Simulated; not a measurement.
# Which axis? Three views of K₂Cd₃Se₄

K₂Cd₃Se₄ (space group Pnma, No. 62); a = 14.223 Å, b = 10.595 Å and c = 6.848 Å. Cell and atoms were relaxed with PBEsol.

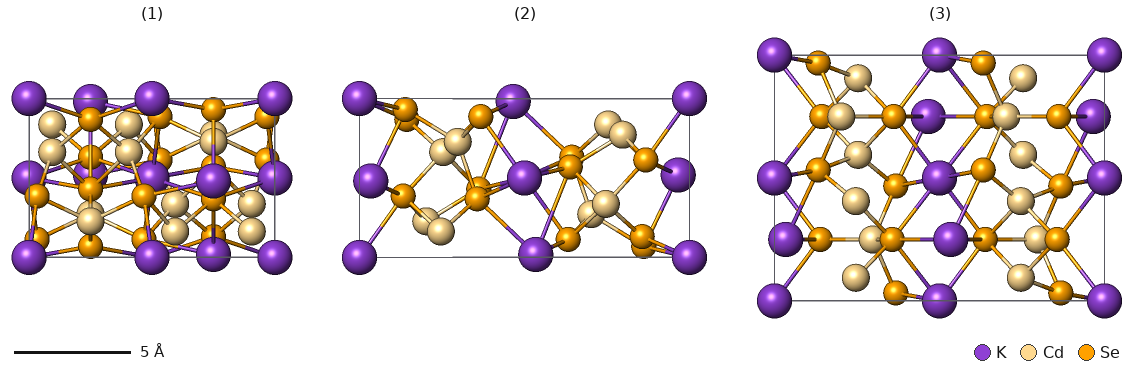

**Panel (1) looks down which axis?** Down a: its outline is spanned by b and c (10.60 by 6.85 Å), which the scale bar confirms.

**Panel (2) looks down which axis?** Down b: its outline is spanned by a and c (14.22 by 6.85 Å), which the scale bar confirms.

**Panel (3) looks down which axis?** Down c: its outline is spanned by a and b (14.22 by 10.60 Å), which the scale bar confirms.

Atoms that lie behind one another merge in such a view: the 47 balls drawn show at 41 places down a, 29 places down b and 41 places down c.

The structure is taken as given: this run doesn't tell whether it is the form that the compound takes at room conditions.

Run time: 2.3 min on 8 threads of Intel Xeon Platinum 8375C at 2.90GHz (Ice Lake), shared host (cell relaxation, PBEsol, K2Cd3Se4, 36 atoms, k-mesh 2×3×4, cutoff 420 eV).
